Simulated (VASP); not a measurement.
## VO2 with LDA + U: from relaxation to properties

What structure and properties does LDA + U give VO2, and how near are they to the measured ones? The steps: relaxing cell and atoms (LDA + U), single point with fields (LDA + U), bands along the symmetry lines (LDA + U), density of states (LDA + U), vibrations at Γ (LDA + U), optical spectrum (LDA + U) and core-level energies (LDA + U). The start is a cell from a database of measured crystal structures.

Calculated with VASP 6.6.1; LDA, DFT+U (V d 4 eV), spin-polarised from a ferromagnetic start; plane waves and PAW (V_sv, O).

**Measured values to reproduce.**

For VO2, monoclinic M1 (untwinned single crystal, 100 K), “Molecular orbital formation and metastable short-range ordered structure in VO2” (2023, arxiv:2310.10193) gives, by synchrotron single-crystal XRD: lattice constant a (a of monoclinic cell) 5.7394 ± 0.0002 Å; lattice constant c (c of monoclinic cell) 5.3801 ± 0.0002 Å.

“Anisotropic Infrared Response of Vanadium Dioxide Microcrystals” (2013, arxiv:1307.6022) quotes from earlier work for VO2, monoclinic M1 (bulk crystal): band gap (band gap of insulating phase, approximate) about 0.6 eV [rounded literature value quoted in passing in the theory part].

## 1. The structure

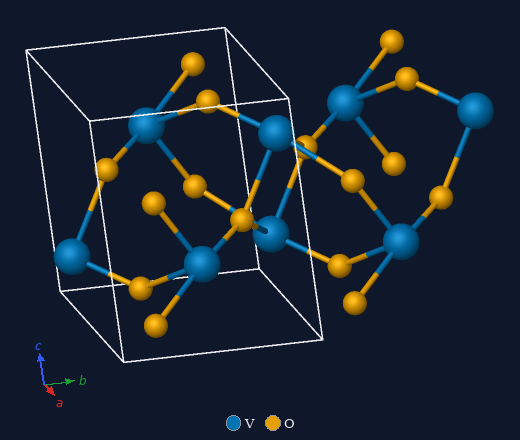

The cell as given, slightly off an axis (vanadium blue, oxygen orange). 1×2×1 cells are drawn.

## 2. Relaxing cell and atoms (LDA + U)

The start need not lie at this functional's minimum. ISIF = 3 frees volume, shape and positions, and EDIFFG sets the threshold on forces and stress at which the search stops. LDA, the lowest rung, knows the local density alone. A Hubbard U penalises fractional filling of the localised shell, which semilocal functionals favour.

File INCAR:

```
SYSTEM = VO2
PREC = Accurate
ENCUT = 520
EDIFF = 1E-06
NELM = 100
ISMEAR = 0
SIGMA = 0.05
LREAL = .FALSE.
ALGO = Normal
GGA = CA
NBANDS = 68
ISPIN = 2
MAGMOM = 2 2 2 2 0 0 0 0 0 0 0 0
LDAU = .TRUE.
LDAUTYPE = 2
LDAUL = 2 -1
LDAUU = 4 0
LDAUJ = 0 0
LDAUPRINT = 1
LASPH = .TRUE.
LMAXMIX = 4
LORBIT = 11
LWAVE = .FALSE.
LCHARG = .FALSE.
KPAR = 8
IBRION = 2
NSW = 60
ISIF = 3
EDIFFG = -0.01
```

File POSCAR:

```
VO2
1.0
    5.3560223591      0.0000000000      0.0000000000
    0.0000000000      4.5253920000      0.0000000000
   -2.2934670346      0.0000000000      4.8692806705
V O
4 8
Direct
    0.2389000000      0.0201900000      0.2124400000
    0.7611000000      0.5201900000      0.2875600000
    0.7611000000      0.9798100000      0.7875600000
    0.2389000000      0.4798100000      0.7124400000
    0.1043000000      0.7878000000      0.8988000000
    0.8957000000      0.2878000000      0.6012000000
    0.8957000000      0.2122000000      0.1012000000
    0.1043000000      0.7122000000      0.3988000000
    0.4058000000      0.2930000000      0.1040000000
    0.5942000000      0.7930000000      0.3960000000
    0.5942000000      0.7070000000      0.8960000000
    0.4058000000      0.2070000000      0.6040000000
```

File KPOINTS:

```
Automatic mesh
0
Gamma
4 4 4
0 0 0
```

PAW data sets: V_sv and O (LDA family, release 64).

The run is started by

```
$ mpirun -np 8 vasp_std
```

What it wrote:

```text
[banner, memory and clock lines left out]
running    8 mpi-ranks, on    1 nodes
 distrk:  each k-point on    1 cores,    8 groups
 distr:  one band on    1 cores,    1 groups

 POSCAR found type information on POSCAR V O
 POSCAR found :  2 types and      12 ions
|                                                                             |
|           W    W    AA    RRRRR   N    N  II  N    N   GGGG   !!!           |
|           W    W   A  A   R    R  NN   N  II  NN   N  G    G  !!!           |
|           W    W  A    A  R    R  N N  N  II  N N  N  G       !!!           |
|           W WW W  AAAAAA  RRRRR   N  N N  II  N  N N  G  GGG   !            |
|           WW  WW  A    A  R   R   N   NN  II  N   NN  G    G                |
|           W    W  A    A  R    R  N    N  II  N    N   GGGG   !!!           |
|                                                                             |
|     For optimal performance we recommend to set                             |
|       NCORE = 2 up to number-of-cores-per-socket                            |
|     NCORE specifies how many cores store one orbital (NPAR=cpu/NCORE).      |
|     This setting can greatly improve the performance of VASP for DFT.       |
|     The default, NCORE=1 might be grossly inefficient on modern             |
|     multi-core architectures or massively parallel machines. Do your        |
|     Unfortunately you need to use the default for GW and RPA                |
|     calculations (for HF NCORE is supported but not extensively tested      |
|     yet).                                                                   |
|                                                                             |

 LDA part: xc-table for (Slater(with rela. corr.)+CA(PZ))
 , standard interpolation
 POSCAR, INCAR and KPOINTS ok, starting setup
 FFT: planning ... GRIDC
 FFT: planning ... GRID_SOFT
 FFT: planning ... GRID
 WAVECAR not read
 entering main loop
       N       E                     dE             d eps       ncg     rms          rms(c)
DAV:   1     0.144695988532E+04    0.14470E+04   -0.56690E+04  8208   0.163E+03
DAV:   2     0.174960299548E+02   -0.14295E+04   -0.13345E+04  8588   0.522E+02
DAV:   3    -0.128645822096E+03   -0.14614E+03   -0.14287E+03  8812   0.177E+02
DAV:   4    -0.132224575777E+03   -0.35788E+01   -0.35575E+01  9844   0.275E+01
DAV:   5    -0.132274346920E+03   -0.49771E-01   -0.49700E-01  9544   0.337E+00    0.715E+01
DAV:   6    -0.104074114699E+03    0.28200E+02   -0.15923E+02 10584   0.847E+01    0.300E+01
DAV:   7    -0.101819523069E+03    0.22546E+01   -0.62947E+01  9224   0.617E+01    0.302E+01
DAV:   8    -0.991808607332E+02    0.26387E+01   -0.53714E+00  8644   0.168E+01    0.960E+00
DAV:   9    -0.990494450810E+02    0.13142E+00   -0.13677E+00 10180   0.795E+00    0.289E+00
DAV:  10    -0.990680654185E+02   -0.18620E-01   -0.36427E-01  8272   0.346E+00    0.208E+00
DAV:  11    -0.991037013023E+02   -0.35636E-01   -0.72265E-02  8660   0.686E-01    0.192E+00
DAV:  12    -0.990730875455E+02    0.30614E-01   -0.63012E-02  8900   0.533E-01    0.171E+00
DAV:  13    -0.990327921724E+02    0.40295E-01   -0.35555E-01 10052   0.125E+00    0.139E+00
DAV:  14    -0.990247229419E+02    0.80692E-02   -0.19830E-01  8472   0.126E+00    0.112E+00
DAV:  15    -0.989640449766E+02    0.60678E-01   -0.48732E-01  9072   0.209E+00    0.138E+00
DAV:  16    -0.988726114233E+02    0.91434E-01   -0.26300E-01  9892   0.158E+00    0.175E+00
DAV:  17    -0.988582303980E+02    0.14381E-01   -0.12342E-02  8328   0.436E-01    0.185E+00
DAV:  18    -0.989083011783E+02   -0.50071E-01   -0.44079E-02  9840   0.692E-01    0.167E+00
DAV:  19    -0.990495409103E+02   -0.14124E+00   -0.83775E-01  9780   0.283E+00    0.133E+00
DAV:  20    -0.991323026077E+02   -0.82762E-01   -0.59781E-01  9748   0.174E+00    0.163E+00
DAV:  21    -0.991245420833E+02    0.77605E-02   -0.13429E-02  8240   0.506E-01    0.152E+00
DAV:  22    -0.991148618635E+02    0.96802E-02   -0.73397E-03 10696   0.183E-01    0.149E+00
DAV:  23    -0.990856074925E+02    0.29254E-01   -0.73172E-02 10032   0.584E-01    0.146E+00
DAV:  25    -0.989895438202E+02    0.10487E-01   -0.35381E-02  8892   0.614E-01    0.168E+00
DAV:  26    -0.988563050297E+02    0.13324E+00   -0.70079E-01 10192   0.240E+00    0.257E+00
DAV:  27    -0.989287212416E+02   -0.72416E-01   -0.20136E-01  9512   0.162E+00    0.207E+00
DAV:  28    -0.989424027844E+02   -0.13682E-01   -0.21038E-02  9972   0.452E-01    0.201E+00
DAV:  29    -0.989805876040E+02   -0.38185E-01   -0.97581E-02 10104   0.879E-01    0.183E+00
DAV:  30    -0.990548319472E+02   -0.74244E-01   -0.62398E-01 10112   0.205E+00    0.169E+00
DAV:  31    -0.990688181323E+02   -0.13986E-01   -0.44359E-02  8824   0.639E-01    0.167E+00
[...]
DAV:  89    -0.991844162707E+02    0.11298E-02   -0.12045E-04  7692   0.227E-02    0.125E+00
DAV:  90    -0.991730018588E+02    0.11414E-01   -0.11341E-02 10144   0.228E-01    0.121E+00
DAV:  91    -0.991172644193E+02    0.55737E-01   -0.66242E-01  9808   0.213E+00    0.135E+00
DAV:  92    -0.991173260162E+02   -0.61597E-04   -0.12509E-02  8192   0.547E-01    0.134E+00
DAV:  93    -0.991054914111E+02    0.11835E-01   -0.16393E-02 10368   0.357E-01    0.140E+00
DAV:  94    -0.991217483379E+02   -0.16257E-01   -0.25029E-02 10060   0.478E-01    0.130E+00
DAV:  95    -0.991523870277E+02   -0.30639E-01   -0.74564E-02 10092   0.755E-01    0.124E+00
DAV:  96    -0.992002011342E+02   -0.47814E-01   -0.22399E-01 10072   0.120E+00    0.130E+00
DAV:  97    -0.992003027403E+02   -0.10161E-03   -0.41838E-03  8216   0.328E-01    0.128E+00
DAV:  98    -0.991997168704E+02    0.58587E-03   -0.38131E-05  9084   0.258E-02    0.128E+00
DAV:  99    -0.991998148478E+02   -0.97977E-04   -0.11591E-04  9044   0.366E-02    0.129E+00
DAV: 100    -0.992047749159E+02   -0.49601E-02   -0.28048E-03 10144   0.144E-01
|                                                                             |
|           W    W    AA    RRRRR   N    N  II  N    N   GGGG   !!!           |
|           W    W   A  A   R    R  NN   N  II  NN   N  G    G  !!!           |
|           W    W  A    A  R    R  N N  N  II  N N  N  G       !!!           |
|           W WW W  AAAAAA  RRRRR   N  N N  II  N  N N  G  GGG   !            |
|           WW  WW  A    A  R   R   N   NN  II  N   NN  G    G                |
|           W    W  A    A  R    R  N    N  II  N    N   GGGG   !!!           |
|                                                                             |
|     The electronic self-consistency was not achieved in the given           |
|     number of steps (NELM). The forces and other quantities evaluated       |
|     might not be reliable so examine the results carefully. If you find     |
|     spurious results, we suggest increasing NELM, if you were close to      |
|     convergence or switching to a different ALGO or adjusting the           |
|     density mixing parameters otherwise.                                    |
|                                                                             |

   1 F= -.99204775E+02 E0= -.99204028E+02  d E =-.992048E+02  mag=     4.0000
 curvature:   0.00 expect dE= 0.000E+00 dE for cont linesearch  0.000E+00
 trial: gam= 0.00000 g(F)=  0.133E+01 g(S)=  0.130E+00 ort = 0.000E+00 (trialstep = 0.100E+01)
 search vector abs. value=  0.146E+01
 bond charge predicted
       N       E                     dE             d eps       ncg     rms          rms(c)
DAV:   1    -0.944861892418E+02    0.47136E+01   -0.28429E+02  9904   0.194E+02    0.854E+00
DAV:   2    -0.100269301965E+03   -0.57831E+01   -0.62369E+01  8160   0.392E+01    0.914E+00
DAV:   3    -0.100173648686E+03    0.95653E-01   -0.11388E+00  8564   0.809E+00    0.428E+00
DAV:   4    -0.100101219848E+03    0.72429E-01   -0.27213E-01  9608   0.398E+00    0.278E+00
DAV:   5    -0.100108731601E+03   -0.75118E-02   -0.14178E-01  8640   0.255E+00    0.878E-01
DAV:   6    -0.100123761386E+03   -0.15030E-01   -0.38136E-02  8488   0.982E-01    0.758E-01
DAV:   7    -0.100136778742E+03   -0.13017E-01   -0.25236E-02 10016   0.498E-01    0.669E-01
DAV:   8    -0.100156000865E+03   -0.19222E-01   -0.60044E-02  9636   0.758E-01    0.599E-01
DAV:   9    -0.100184016366E+03   -0.28016E-01   -0.16106E-01  9432   0.129E+00    0.516E-01
DAV:  10    -0.100204460180E+03   -0.20444E-01   -0.11654E-01  9456   0.105E+00    0.457E-01
DAV:  11    -0.100227982176E+03   -0.23522E-01   -0.23117E-01  9352   0.146E+00    0.377E-01
DAV:  12    -0.100235678782E+03   -0.76966E-02   -0.31322E-02  9348   0.578E-01    0.366E-01
DAV:  13    -0.100253338561E+03   -0.17660E-01   -0.30398E-01  9896   0.172E+00    0.289E-01
DAV:  14    -0.100262292633E+03   -0.89541E-02   -0.11946E-01  9516   0.111E+00    0.232E-01
DAV:  15    -0.100267095842E+03   -0.48032E-02   -0.83068E-02  9936   0.855E-01    0.159E-01
DAV:  16    -0.100269083580E+03   -0.19877E-02   -0.30657E-02  9924   0.505E-01    0.131E-01
DAV:  17    -0.100268984597E+03    0.98983E-04   -0.72296E-03  8828   0.384E-01    0.202E-01
DAV:  18    -0.100270968462E+03   -0.19839E-02   -0.23884E-02  9372   0.523E-01    0.840E-02
DAV:  19    -0.100269892353E+03    0.10761E-02   -0.34028E-03  8384   0.311E-01    0.204E-01
DAV:  20    -0.100271063976E+03   -0.11716E-02   -0.81267E-03  8860   0.308E-01    0.136E-01
DAV:  21    -0.100271394220E+03   -0.33024E-03   -0.71930E-03  9488   0.273E-01    0.136E-01
DAV:  22    -0.100271773383E+03   -0.37916E-03   -0.38958E-03  9644   0.190E-01    0.100E-01
DAV:  23    -0.100272020807E+03   -0.24742E-03   -0.25406E-03  9052   0.159E-01    0.674E-02
DAV:  24    -0.100272137773E+03   -0.11697E-03   -0.10300E-03  9596   0.105E-01    0.343E-02
DAV:  25    -0.100272180735E+03   -0.42962E-04   -0.94117E-04  8844   0.107E-01    0.254E-02
DAV:  26    -0.100272190872E+03   -0.10137E-04   -0.12142E-04  8392   0.384E-02    0.206E-02
DAV:  27    -0.100272187846E+03    0.30258E-05   -0.12745E-04  7752   0.341E-02    0.219E-02
DAV:  28    -0.100272202433E+03   -0.14587E-04   -0.27598E-05  6648   0.256E-02    0.795E-03
DAV:  29    -0.100272203621E+03   -0.11883E-05   -0.87509E-06  5460   0.111E-02    0.459E-03
DAV:  30    -0.100272204043E+03   -0.42203E-06   -0.14090E-06  4388   0.629E-03
   2 F= -.10027220E+03 E0= -.10027220E+03  d E =-.106743E+01  mag=     4.0000
[... from here on, the cycles between the ionic steps are left out ...]
   3 F= -.10028383E+03 E0= -.10028383E+03  d E =-.107905E+01  mag=     4.0000
   4 F= -.10028941E+03 E0= -.10028941E+03  d E =-.108464E+01  mag=     4.0000
   5 F= -.10057894E+03 E0= -.10057894E+03  d E =-.289525E+00  mag=     4.0000
   6 F= -.10058478E+03 E0= -.10058478E+03  d E =-.295367E+00  mag=     4.0000
   7 F= -.10073830E+03 E0= -.10073830E+03  d E =-.153515E+00  mag=     4.0000
   8 F= -.10074712E+03 E0= -.10074712E+03  d E =-.162338E+00  mag=     4.0000
   9 F= -.10076389E+03 E0= -.10076389E+03  d E =-.167741E-01  mag=     4.0000
  10 F= -.10076552E+03 E0= -.10076552E+03  d E =-.184050E-01  mag=     4.0000
  11 F= -.10077201E+03 E0= -.10077201E+03  d E =-.648575E-02  mag=     4.0000
  12 F= -.10077202E+03 E0= -.10077202E+03  d E =-.649162E-02  mag=     4.0000
  13 F= -.10077354E+03 E0= -.10077354E+03  d E =-.152161E-02  mag=     4.0000
  14 F= -.10077373E+03 E0= -.10077373E+03  d E =-.171836E-02  mag=     4.0000
  15 F= -.10077405E+03 E0= -.10077405E+03  d E =-.311771E-03  mag=     4.0000
  16 F= -.10077405E+03 E0= -.10077405E+03  d E =-.311772E-03  mag=     4.0000
  17 F= -.10077432E+03 E0= -.10077432E+03  d E =-.274488E-03  mag=     4.0000
  18 F= -.10077444E+03 E0= -.10077444E+03  d E =-.390127E-03  mag=     4.0000
  19 F= -.10077457E+03 E0= -.10077457E+03  d E =-.136921E-03  mag=     4.0000
  20 F= -.10077459E+03 E0= -.10077459E+03  d E =-.154161E-03  mag=     4.0000
  21 F= -.10077469E+03 E0= -.10077469E+03  d E =-.100335E-03  mag=     4.0000
  22 F= -.10077481E+03 E0= -.10077481E+03  d E =-.220264E-03  mag=     4.0000
  23 F= -.10077490E+03 E0= -.10077490E+03  d E =-.897570E-04  mag=     4.0000
  24 F= -.10077506E+03 E0= -.10077506E+03  d E =-.249404E-03  mag=     4.0000
  25 F= -.10077508E+03 E0= -.10077508E+03  d E =-.267993E-03  mag=     4.0000
  26 F= -.10077514E+03 E0= -.10077514E+03  d E =-.617857E-04  mag=     4.0000
  27 F= -.10077515E+03 E0= -.10077515E+03  d E =-.719284E-04  mag=     4.0000
 curvature:  -1.35 expect dE=-0.979E-04 dE for cont linesearch -0.535E-07
 trial: gam= 0.45240 g(F)=  0.637E-04 g(S)=  0.902E-05 ort = 0.457E-05 (trialstep = 0.610E+00)
 search vector abs. value=  0.185E-03
 bond charge predicted
       N       E                     dE             d eps       ncg     rms          rms(c)
DAV:   1    -0.100775108840E+03    0.41006E-04   -0.16003E-02  9120   0.966E-01    0.352E-02
DAV:   2    -0.100775191274E+03   -0.82434E-04   -0.90981E-04  8160   0.161E-01    0.216E-02
DAV:   3    -0.100775188528E+03    0.27466E-05   -0.99741E-06  9276   0.196E-02    0.123E-02
DAV:   4    -0.100775186565E+03    0.19629E-05   -0.27794E-06  5380   0.154E-02    0.586E-03
DAV:   5    -0.100775186755E+03   -0.19081E-06   -0.10287E-06  4080   0.673E-03
  28 F= -.10077519E+03 E0= -.10077519E+03  d E =-.368183E-04  mag=     4.0000
 trial-energy change:   -0.000037  1 .order   -0.000036   -0.000046   -0.000027
 step:   1.4594(harm=  1.4594)  dis= 0.00110  next Energy=  -100.775204 (dE=-0.546E-04)
 reached required accuracy - stopping structural energy minimisation
```

The job ended after 12 min (8 MPI ranks of Intel Xeon 6975P-C (Granite Rapids), shared host; peak memory 3.6 GiB; 1.6 h of CPU time).

The logs omit lines about the potential files and the build; timing stands in the text.

(Part 1 of 8 ends here.)

[Lines on the potential files, build, host, timing and source positions are cut from VASP's logs without a mark.]

[Logs are printed without paths, hosts, clocks, repeated set-up lines and the standing remarks that a program may print on its own settings, such as how far it seeks lower states.]

[Hosts, paths, dates, database ids (printed as entryN), source tags and the programs' standing remarks are cut or masked in the printed files.]

[A measured line is paired with the nearest computed mode of its activity, which favours agreement.]

[In band tables of VASP the shares of atoms and orbitals are scaled to a sum of 1 inside the atoms' spheres.]
